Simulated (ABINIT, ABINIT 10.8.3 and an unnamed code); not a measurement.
**KRb2ScF6 (Fm-3m): one GW calculation in two programs**

At matched settings, how closely do two programs agree for KRb2ScF6 (Fm-3m)?

Calculated with ABINIT 10.8.3 and the unnamed code; LDA and many-body steps on it, plane waves.

## Step 1: The starting structure

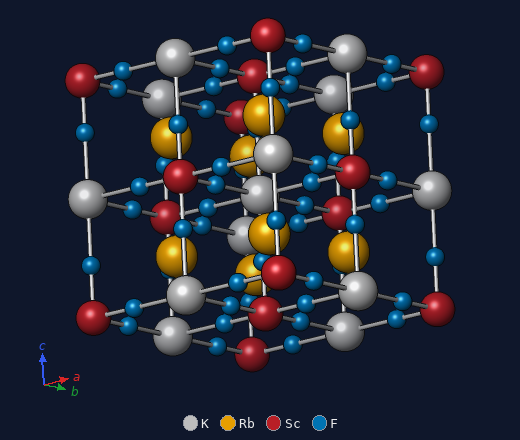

The cell as given, from a free direction (potassium light grey, rubidium orange, scandium red, fluorine blue). This picture shows the conventional cell, with its axes. Some periodic images of atoms are drawn too.

The cell and positions come from the Crystallography Open Database and are kept as given unless a step says otherwise.

## Step 2: Empty states on the mesh, 2×2×2 mesh, 456 bands

This step: ABINIT 10.8.3; DFT, LDA, plane waves, norm-conserving pseudopotentials.

The sums over transitions need many empty states on a uniform mesh; this step solves for them.

run.abi reads:

```
acell 3*1.0 Angstrom
rprim 
  0.000000000000 4.509500000000 4.509500000000
  4.509500000000 0.000000000000 4.509500000000
  4.509500000000 4.509500000000 0.000000000000
ntypat 4
znucl 19 37 21 9
natom 10
typat 1 2 2 3 4 4 4 4 4 4
xred 
  0.500000000000 0.500000000000 0.500000000000
  0.250000000000 0.250000000000 0.250000000000
  0.750000000000 0.750000000000 0.750000000000
  0.000000000000 -0.000000000000 0.000000000000
  0.780000000000 0.220000000000 0.220000000000
  0.220000000000 0.780000000000 0.220000000000
  0.220000000000 0.780000000000 0.780000000000
  0.780000000000 0.220000000000 0.780000000000
  0.220000000000 0.220000000000 0.780000000000
  0.780000000000 0.780000000000 0.220000000000
pp_dirpath "pseudos"
pseudos "K.upf, Rb.upf, Sc.upf, F.upf"
ecut 36
ngkpt 2 2 2
nshiftk 1
shiftk 0 0 0
kptopt 1
chksymbreak 0
iscf -2
irdden 1
istwfk *1
nband 456
nbdbuf 40
tolwfr 1e-09
nstep 60
prtvol 0
indata_prefix "in"
outdata_prefix "out"
tmpdata_prefix "tmp"
```

The run is started by

```
$ OMP_NUM_THREADS=2 mpirun -n 3 abinit run.abi > log
```

Numbers of over 12 decimals in the logs are rounded to 6 here.

The log of the run:

```text
.Version 10.8.3 of ABINIT. v10.8.2 released Aug 2026.

 Symmetries : space group Fm -3 m (#225); Bravais cF (face-center cubic)
[... echo of the input left out ...]
== DATASET  1 ==================================================================
-   mpi_nproc: 3, omp_nthreads: 2 (-1 if OMP is not activated)

--- !DatasetInfo
iteration_state: {dtset: 1, }
dimensions: {natom: 10, nkpt: 3, mband: 456, nsppol: 1, nspinor: 1, nspden: 1, mpw: 12776, }
cutoff_energies: {ecut:  36.0, pawecutdg:  -1.0, }
[...]
3.47168    3.47171    3.47199    3.48068    3.48072    3.48109    3.48653    3.48671
   3.48772    3.49744    3.49763    3.50222    3.51664    3.51732    3.54634    3.55784
 prteigrs : prtvol=0 or 1, do not print more k-points.

== END DATASET(S) ==============================================================
================================================================================

 -outvars: echo values of variables after computation  --------
            nband         456
             nkpt           3
          spgroup         225
 [... the other variables as echoed above ...]

 Calculation completed.
```

Elapsed: 5.6 min, on 3 MPI ranks of Intel Xeon 6975P-C (Granite Rapids), shared host; peak memory 0.7 GiB.

This step gave:

- gap: 6.248 eV
- k of the valence top: 0, 0, 0
- k of the conduction bottom: 0, 0, 0
- least direct gap: 6.248 eV
- k points computed: 3
- lowest point of the top converged band, above the valence top: 89.9687 eV

On this mesh the gap is 6.248 eV.

The density comes from a self-consistent run that is not shown.

## Step 3: Screening, 2×2×2 mesh, 193 bands, screening to 141.5 eV

The RPA dielectric matrix is built and inverted for each q.

This step: RPA screening on LDA, plane waves, norm-conserving pseudopotentials.

run.abi, as its differences from that of step 2:

```diff
@@ -28,10 +28,11 @@
 chksymbreak 0
-iscf -2
-irdden 1
 istwfk *1
-nband 456
-nbdbuf 40
-tolwfr 1e-09
-nstep 60
-prtvol 0
+occopt 1
+irdwfk 1
+optdriver 3
+nband 193
+ecuteps 5.2
+inclvkb 2
+awtr 1
+symchi 1
 indata_prefix "in"
```

The run is started by

```
$ OMP_NUM_THREADS=1 mpirun -n 8 abinit run.abi > log
```

The log of the run:

```text
.Version 10.8.3 of ABINIT. v10.8.2 released Aug 2026.

 Symmetries : space group Fm -3 m (#225); Bravais cF (face-center cubic)
[... echo of the input left out ...]
== DATASET  1 ==================================================================
-   mpi_nproc: 8, omp_nthreads: 1 (-1 if OMP is not activated)

--- !DatasetInfo
iteration_state: {dtset: 1, }
dimensions: {natom: 10, nkpt: 3, mband: 193, nsppol: 1, nspinor: 1, nspden: 1, mpw: 12776, }
cutoff_energies: {ecut:  36.0, pawecutdg:  -1.0, }
electrons: {nelect:   8.00000000E+01, charge:   0.00000000E+00, occopt:   1.00000000E+00, tsmear:   1.00000000E-02, }

 SCREENING: Calculation of the susceptibility and dielectric matrices

 Based on a program developped by R.W. Godby, V. Olevano, G. Onida, and L. Reining.
 Incorporated in ABINIT by V. Olevano, G.-M. Rignanese, and M. Torrent.
.Using double precision arithmetic ; gwpc =  8

[... cell and pseudopotentials left out ...]
--------------------------------------------------------------------------------

 ==== K-mesh for the wavefunctions ====
 Number of points in the irreducible wedge :     3
[... list of points left out ...]
 Together with 48 symmetry operations and time-reversal symmetry
 yields     8 points in the full Brillouin Zone.

 ==== Q-mesh for the screening function ====
 Number of points in the irreducible wedge :     3
[... list of points left out ...]
 Together with 48 symmetry operations and time-reversal symmetry
 yields     8 points in the full Brillouin Zone.

 setmesh: FFT mesh size selected  =    45x   45x   45
          total number of points  =        91125

 vcoul_init : cutoff-mode = AUXILIARY_FUNCTION
 q-points for optical limit:   1
     1)      0.000010    0.000020    0.000030

- screening: taking advantage of time-reversal symmetry
- Maximum band index for partially occupied states nbvw = 40
- Remaining bands to be divided among processors   nbcw = 153
- Number of bands treated by each node ~19

 Number of electrons calculated from density =   80.0000; Expected =   80.0000
 average of density, n =  0.064637
 r_s =    1.5458
 omega_plasma =   24.5242 [eV]

 calculating chi0 at frequencies [eV] :
  1    0.000000E+00    0.000000E+00
  2    0.000000E+00    2.452419E+01

--------------------------------------------------------------------------------
  q-point number  1        q = ( 0.000000, 0.000000, 0.000000) [r.l.u.]
--------------------------------------------------------------------------------
[... chi0 elements left out ...]
 For q-point:  0.000010 0.000020 0.000030
  dielectric constant =   2.0758
  dielectric constant without local fields =   2.3067

  Average fulfillment of the sum rule on Im[epsilon] for q-point    1 :     49.83  [%]
[... wings left out ...]
  q-point number  2        q = ( 0.500000, 0.000000, 0.000000) [r.l.u.]
--------------------------------------------------------------------------------
[... chi0 elements left out ...]
  Average fulfillment of the sum rule on Im[epsilon] for q-point    2 :     54.57  [%]

 [... 1 further q-points ...]
```

Run time: 56 s. Hardware: 8 MPI ranks; peak memory 4.4 GiB.

Numbers from this step:

| Quantity | Value |
| --- | --- |
| ε∞ with local fields, on this mesh, along the program's q direction | 2.076 |
| the same without local fields | 2.307 |
| plasma frequency | 24.52 eV |
| plane waves in the screening matrix | 725 |

Local fields lower ε∞ by 10 %. On a Γ-centred mesh this coarse the value itself is usually too large, while a short band sum pulls it down.

## Step 4: ABINIT, norm-conserving, Godby-Needs plasmon pole

The self-energy is evaluated for the states that the input lists, and the levels follow from it, in one-shot runs by the linearised quasiparticle equation.

This step: G0W0 on LDA, plane waves, norm-conserving pseudopotentials.

run.abi, as its differences from that of step 3:

```diff
@@ -31,8 +31,15 @@
 irdwfk 1
-optdriver 3
+optdriver 4
 nband 193
+gwcalctyp 0
+ecutsigx 36
+symsigma 1
+nkptgw 1
+kptgw 
+  0.0000000000 0.0000000000 0.0000000000
+bdgw 
+  38 44
 ecuteps 5.2
-inclvkb 2
-awtr 1
-symchi 1
+irdscr 1
+ppmodel 1
 indata_prefix "in"
```

The log of the run:

```text
.Version 10.8.3 of ABINIT. v10.8.2 released Aug 2026.

 Symmetries : space group Fm -3 m (#225); Bravais cF (face-center cubic)
[... echo of the input left out ...]
== DATASET  1 ==================================================================
-   mpi_nproc: 8, omp_nthreads: 1 (-1 if OMP is not activated)

--- !DatasetInfo
iteration_state: {dtset: 1, }
dimensions: {natom: 10, nkpt: 3, mband: 193, nsppol: 1, nspinor: 1, nspden: 1, mpw: 12776, }
cutoff_energies: {ecut:  36.0, pawecutdg:  -1.0, }
electrons: {nelect:   8.00000000E+01, charge:   0.00000000E+00, occopt:   1.00000000E+00, tsmear:   1.00000000E-02, }

 SIGMA: Calculation of the GW corrections

 Based on a program developped by R.W. Godby, V. Olevano, G. Onida, and L. Reining.
 Incorporated in ABINIT by V. Olevano, G.-M. Rignanese, and M. Torrent.
.Using double precision arithmetic ; gwpc =  8

[... cell and pseudopotentials left out ...]
--------------------------------------------------------------------------------

 ==== K-mesh for the wavefunctions ====
 Number of points in the irreducible wedge :     3
[... list of points left out ...]
 Together with 48 symmetry operations and time-reversal symmetry
 yields     8 points in the full Brillouin Zone.

 ==== Q-mesh for screening function ====
 Number of points in the irreducible wedge :     3
[... list of points left out ...]
 Together with 48 symmetry operations and time-reversal symmetry
 yields     8 points in the full Brillouin Zone.

 vcoul_init : cutoff-mode = AUXILIARY_FUNCTION
 q-points for optical limit:   1
     1)      0.000010    0.000020    0.000030
 setmesh: FFT mesh size selected  =    72x   72x   72
          total number of points  =       373248

 Number of electrons calculated from density =   80.0000; Expected =   80.0000
 average of density, n =  0.064637
 r_s =    1.5458
 omega_plasma =   24.5242 [eV]

 === KS Band Gaps ===
  >>>> For spin  1
   Minimum direct gap =   6.2485 [eV], located at k-point      :   0.0000  0.0000  0.0000
   Fundamental gap    =   6.2485 [eV], Top of valence bands at :   0.0000  0.0000  0.0000
                                       Bottom of conduction at :   0.0000  0.0000  0.0000
 SIGMA fundamental parameters:
 PLASMON POLE MODEL  1
 number of plane-waves for SigmaX                12675
 number of plane-waves for SigmaC and W            725
 number of plane-waves for wavefunctions         12675
 number of bands                                   193
 number of independent spin polarizations            1
 number of spinorial components                      1
 number of k-points in IBZ                           3
 number of q-points in IBZ                           3
 number of symmetry operations                      48
 number of k-points in BZ                            8
 number of q-points in BZ                            8
 number of frequencies for dSigma/dE                 9
 frequency step for dSigma/dE [eV]                0.25
 number of omega for Sigma on real axis              0
 max omega for Sigma on real axis  [eV]           0.00
 zcut for avoiding poles [eV]                     0.10

 EPSILON^-1 parameters (SCR file):
 dimension of the eps^-1 matrix on file            725
 dimension of the eps^-1 matrix used               725
 number of plane-waves for wavefunctions         12675
 number of bands                                   193
 number of q-points in IBZ                           3
 number of frequencies                               2
 number of real frequencies                          1
 number of imag frequencies                          1

 matrix elements of self-energy operator (all in [eV])

 Perturbative Calculation

--- !SelfEnergy_ee
iteration_state: {dtset: 1, }
kpoint     : [   0.000,    0.000,    0.000, ]
spin       : 1
KS_gap     :    6.248
QP_gap     :    9.826
Delta_QP_KS:    3.578
data: !SigmaeeData |
     Band     E0 <VxcDFT>   SigX SigC(E0)      Z dSigC/dE  Sig(E)    E-E0       E
       38  -1.466 -22.167 -29.504   5.243   0.801  -0.248 -23.844  -1.677  -3.144
       39  -1.466 -22.167 -29.504   5.243   0.801  -0.248 -23.844  -1.677  -3.144
       40  -1.466 -22.167 -29.504   5.243   0.801  -0.248 -23.844  -1.677  -3.144
       41   4.782  -8.792  -4.068  -2.603   0.897  -0.115  -6.891   1.901   6.683
       42   6.042 -17.944  -9.843  -3.643   0.835  -0.197 -14.220   3.724   9.767
       43   6.042 -17.944  -9.843  -3.643   0.835  -0.197 -14.220   3.724   9.767
       44   6.042 -17.944  -9.843  -3.643   0.835  -0.197 -14.220   3.724   9.767

== END DATASET(S) ==============================================================
================================================================================

 -outvars: echo values of variables after computation  --------
           etotal      0.0000000000E+00
            nband         193
             nkpt           3
          spgroup         225
 [... the other variables as echoed above ...]

 Calculation completed.
```

Run time: 16 s. Hardware: 8 MPI ranks; peak memory 3.3 GiB.

This step gave:

```
G0W0 gap on the points computed              : 9.827 eV
starting gap on the mesh                     : 6.248 eV
k of the valence top                         : 0, 0, 0
k of the conduction bottom                   : 0, 0, 0
Z at the valence top                         : 0.801
Z at the conduction bottom                   : 0.897
least direct G0W0 gap on the computed points : 9.827 eV
```

The gap on the mesh goes from 6.25 eV to 9.83 eV, a correction of +3.58 eV.

## Step 5: Screening, 2×2×2 mesh, 193 bands, screening to 141.5 eV

This step: RPA screening on LDA, plane waves, norm-conserving pseudopotentials.

run.abi, as its differences from that of step 4:

```diff
@@ -31,15 +31,14 @@
 irdwfk 1
-optdriver 4
+optdriver 3
 nband 193
-gwcalctyp 0
-ecutsigx 36
-symsigma 1
-nkptgw 1
-kptgw 
-  0.0000000000 0.0000000000 0.0000000000
-bdgw 
-  38 44
 ecuteps 5.2
-irdscr 1
-ppmodel 1
+inclvkb 2
+awtr 1
+symchi 1
+gwcalctyp 2
+nfreqre 16
+freqremax 40 eV
+nfreqim 8
+spmeth 1
+nomegasf 120
 indata_prefix "in"
```

The log of the run:

```text
.Version 10.8.3 of ABINIT. v10.8.2 released Aug 2026.

 Symmetries : space group Fm -3 m (#225); Bravais cF (face-center cubic)
[... echo of the input left out ...]
== DATASET  1 ==================================================================
-   mpi_nproc: 8, omp_nthreads: 1 (-1 if OMP is not activated)

--- !DatasetInfo
iteration_state: {dtset: 1, }
dimensions: {natom: 10, nkpt: 3, mband: 193, nsppol: 1, nspinor: 1, nspden: 1, mpw: 12776, }
cutoff_energies: {ecut:  36.0, pawecutdg:  -1.0, }
electrons: {nelect:   8.00000000E+01, charge:   0.00000000E+00, occopt:   1.00000000E+00, tsmear:   1.00000000E-02, }

 SCREENING: Calculation of the susceptibility and dielectric matrices

 Based on a program developped by R.W. Godby, V. Olevano, G. Onida, and L. Reining.
 Incorporated in ABINIT by V. Olevano, G.-M. Rignanese, and M. Torrent.
.Using double precision arithmetic ; gwpc =  8

[... cell and pseudopotentials left out ...]
--------------------------------------------------------------------------------

 ==== K-mesh for the wavefunctions ====
 Number of points in the irreducible wedge :     3
[... list of points left out ...]
 Together with 48 symmetry operations and time-reversal symmetry
 yields     8 points in the full Brillouin Zone.

 ==== Q-mesh for the screening function ====
 Number of points in the irreducible wedge :     3
[... list of points left out ...]
 Together with 48 symmetry operations and time-reversal symmetry
 yields     8 points in the full Brillouin Zone.

 setmesh: FFT mesh size selected  =    45x   45x   45
          total number of points  =        91125

 vcoul_init : cutoff-mode = AUXILIARY_FUNCTION
 q-points for optical limit:   1
     1)      0.000010    0.000020    0.000030

- screening: taking advantage of time-reversal symmetry
- Maximum band index for partially occupied states nbvw = 40
- Remaining bands to be divided among processors   nbcw = 153
- Number of bands treated by each node ~19

 Number of electrons calculated from density =   80.0000; Expected =   80.0000
 average of density, n =  0.064637
 r_s =    1.5458
 omega_plasma =   24.5242 [eV]

 calculating chi0 at frequencies [eV] :
  1    0.000000E+00    0.000000E+00
  2    2.666667E+00    0.000000E+00
  3    5.333333E+00    0.000000E+00
[...]
23    0.000000E+00    6.245885E+01
 24    0.000000E+00    8.794274E+01

--------------------------------------------------------------------------------
  q-point number  1        q = ( 0.000000, 0.000000, 0.000000) [r.l.u.]
--------------------------------------------------------------------------------
[... chi0 elements left out ...]
  [... further frequencies ...]

 No. of calculated frequencies >  15, stop printing
 For q-point:  0.000010 0.000020 0.000030
  dielectric constant =   2.0772
  dielectric constant without local fields =   2.3085

  Average fulfillment of the sum rule on Im[epsilon] for q-point    1 :     49.83  [%]
[... wings left out ...]
  q-point number  2        q = ( 0.500000, 0.000000, 0.000000) [r.l.u.]
--------------------------------------------------------------------------------
[... chi0 elements left out ...]
  [... further frequencies ...]

 No. of calculated frequencies >  15, stop printing
  Average fulfillment of the sum rule on Im[epsilon] for q-point    2 :     54.57  [%]

 [... 1 further q-points ...]
```

The job ended after 96 s (8 MPI ranks; peak memory 10 GiB).

This step gave:

```yaml
eps_infinity_with_local_fields_on_this_mesh_along_the_program_s_q_direction: 2.077
the_same_without_local_fields: 2.308
plasma_frequency: 24.52 eV
plane_waves_in_the_screening_matrix: 725
```

[end of part 1 of 2]

[Paths, hosts, dates, memory and timing lines, banners, echoed tables and standing remarks are left out of the program output.]

[Logs are printed without paths, hosts, clocks, repeated set-up lines and the standing remarks that a program may print on its own settings, such as how far it seeks lower states.]

[Runs of the session that timed out or met a known fault of the program may be left out.]

[Hosts, paths, dates, database ids (printed as entryN), source tags and the programs' standing remarks are cut or masked in the printed files.]

[G0W0 gaps are taken among the corrected bands and points alone; a level outside them can change the order at an edge.]

[Where the unnamed code stands beside ABINIT at settings called matched, ABINIT's density can come from a denser mesh and the files from another edition; pairs whose starting gaps differed by over 0.03 eV were left out, so agreement reads better than it is.]
